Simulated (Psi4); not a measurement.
# PN (phosphorus nitride): wB97M-V/aug-cc-pVTZ

What is the vertical ionisation energy of PN (phosphorus nitride) at wB97M-V/aug-cc-pVTZ? 

The calculation is run with Psi4 1.11.

1 further run of the same task is left out (set aside as unsound or not needed).

**The experiment to reproduce.**

NIST CCCBDB quotes, for the gas: dipole moment 2.75 D.

The results are compared with them further down.

## 1. The structure to begin with

PN has 2 atoms, charge 0, and is taken as a singlet. As SMILES, `N#P`. The bond length is the measured one.

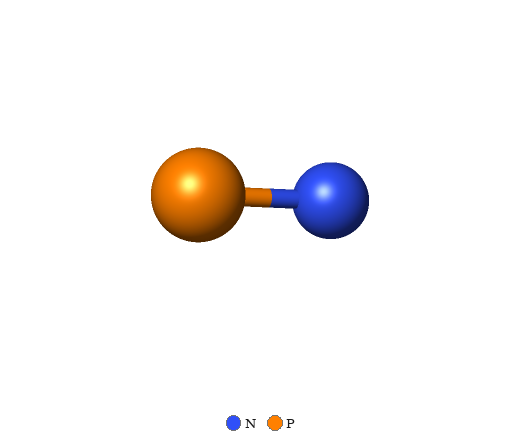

The structure, seen from a chosen angle (nitrogen blue, phosphorus orange).

## 2. The energy at wB97M-V/aug-cc-pVTZ

File np.inp:

```
memory 1600 mb

molecule system {
  N      0.000000     0.000000     0.000000
  P      0.000000     0.000000     1.490866
  symmetry c1
  no_reorient
  no_com
}

set globals {
  puream true
  e_convergence 1e-09
  d_convergence 1e-08
  scf_type pk
  dft_radial_points 99
  dft_spherical_points 590
}

result, w = energy("wb97m-v/aug-cc-pVTZ", return_wfn=True)
```

Launch:

```console
$ psi4 -n 1 np.inp np.out
```

np.out:

```text
[...]
  Running in c1 symmetry.
[...]
  Nuclear repulsion =   37.269350243650337
[...]
  Multiplicity = 1
[...]
  Nalpha       = 11
  Nbeta        = 11
[...]
    Number of basis functions: 96
[...]
   @RKS iter   1:  -395.83420338857411   -4.86897e-01   7.46633e-03 ADIIS/DIIS
[...]
   @RKS iter  11:  -396.07038289070715   -3.52429e-12   1.67922e-09 DIIS
[...]
    Orbital Energies [Eh]
    ---------------------
    Doubly Occupied:
       1A    -77.433546     2A    -14.543830     3A     -6.772069
       4A     -4.884405     5A     -4.884405     6A     -4.879802
       7A     -0.974945     8A     -0.603746     9A     -0.431045
      10A     -0.431045    11A     -0.429125
[...]
  @RKS Final Energy:  -396.07038289070715
   => Energetics <=
    Nuclear Repulsion Energy =             37.2693502436503366
    One-Electron Energy =                -619.8737955113423368
    Two-Electron Energy =                 209.2107558885973617
    DFT Exchange-Correlation Energy =     -22.7689503218956411
    Empirical Dispersion Energy =           0.0000000000000000
    VV10 Nonlocal Energy =                  0.0922568102831324
    Total Energy =                       -396.0703828907071511
[...]
 Multipole Moments:
 ------------------------------------------------------------------------------------
     Multipole            Electronic (a.u.)      Nuclear  (a.u.)        Total (a.u.)
 ------------------------------------------------------------------------------------
 L = 1.  Multiply by 2.5417464519 to convert [e a0] to [Debye]
 Dipole X            :          0.0000000            0.0000000            0.0000000
 Dipole Y            :          0.0000000            0.0000000            0.0000000
 Dipole Z            :        -41.0788557           42.2599264            1.1810707
 Magnitude           :                                                    1.1810707
[...]
```

It took 27 s on 1 thread of Intel Xeon Platinum 8375C at 2.90GHz (Ice Lake), shared host; peak memory 1 GiB.

## 3. The doublet cation

File input.in:

```
memory 1600 MB

molecule m {
  1 2
  N      0.000000     0.000000     0.000000
  P      0.000000     0.000000     1.490866
  symmetry c1
}

set globals {
  reference            uks
  puream               true
  e_convergence        1e-09
  d_convergence        1e-08
  scf_type             pk
  dft_radial_points    99
  dft_spherical_points 590
  maxiter              200
}

E, wfn = energy("wb97m-v/aug-cc-pVTZ", return_wfn=True)
```

Launch:

```console
$ psi4 -n 1 input.in input.out
```

input.out:

```text
[...]
  Running in c1 symmetry.
[...]
  Nuclear repulsion =   37.269350243650337
[...]
  Multiplicity = 2
[...]
  Nalpha       = 11
  Nbeta        = 10
[...]
    Number of basis functions: 96
[...]
   @UKS iter   1:  -395.40763675656990   -6.03301e-02   6.40284e-03 DIIS/ADIIS
[...]
   @UKS iter  14:  -395.63349643641919   -7.46354e-11   6.57599e-09 DIIS
[...]
   @S^2 Observed:                7.849561493E-01
[...]
    Orbital Energies [Eh]
    ---------------------
    Alpha Occupied:
       1A    -77.809734     2A    -14.919980     3A     -7.136309
       4A     -5.250239     5A     -5.246673     6A     -5.246673
       7A     -1.328293     8A     -0.950079     9A     -0.796549
      10A     -0.767750    11A     -0.767750
    Alpha Virtual:
      12A     -0.306670    13A     -0.306670    14A     -0.153241
      15A     -0.123885    16A     -0.088316    17A     -0.088316
      18A     -0.064668    19A     -0.045101    20A     -0.045100
      21A     -0.021162    22A     -0.021162    23A     -0.018663
      24A      0.052883    25A      0.052883    26A      0.065743
[...]
  @UKS Final Energy:  -395.63349643641919
   => Energetics <=
    Nuclear Repulsion Energy =             37.2693502436503366
    One-Electron Energy =                -612.1738363780743839
    Two-Electron Energy =                 201.7905372894177845
    DFT Exchange-Correlation Energy =     -22.6088730713970989
    Empirical Dispersion Energy =           0.0000000000000000
    VV10 Nonlocal Energy =                  0.0893254799840795
    Total Energy =                       -395.6334964364192501
[...]
 Multipole Moments:
 ------------------------------------------------------------------------------------
     Multipole            Electronic (a.u.)      Nuclear  (a.u.)        Total (a.u.)
 ------------------------------------------------------------------------------------
 L = 1.  Multiply by 2.5417464519 to convert [e a0] to [Debye]
 Dipole X            :         -0.0000000            0.0000000           -0.0000000
 Dipole Y            :         -0.0000000            0.0000000           -0.0000000
 Dipole Z            :          1.2129117           -0.4240837            0.7888279
 Magnitude           :                                                    0.7888279
[...]
```

Wall time 49 s (1 thread of Intel Xeon Platinum 8375C at 2.90GHz (Ice Lake), shared host); peak memory 1 GiB.

## 4. What came out

At wB97M-V/aug-cc-pVTZ:

| quantity | value |
| --- | --- |
| singlet PN: total energy | -396.07038 Eh |
| singlet PN: dipole moment | 3.00 D |
| singlet PN: HOMO energy | -11.68 eV |
| singlet PN: LUMO energy | -0.32 eV |
| singlet PN: HOMO–LUMO gap | 11.35 eV |
| doublet cation: total energy | -395.63350 Eh |
| doublet cation: HOMO energy (highest over α and β) | -20.08 eV |
| doublet cation: LUMO energy (lowest over α and β) | -12.00 eV |
| doublet cation: ⟨S²⟩ | 0.785 |
| vertical ionisation energy (to the doublet cation) | 11.888 eV |

**Reading.** Removing an electron at fixed nuclei costs 11.89 eV (274 kcal/mol). −ε(HOMO) before ionisation, 11.68 eV, is 0.21 eV below this ionisation energy. At wB97M-V/aug-cc-pVTZ: Experiment gives 2.75 D for the dipole moment (NIST CCCBDB), so the computed value is 0.25 D (9 %) too high.
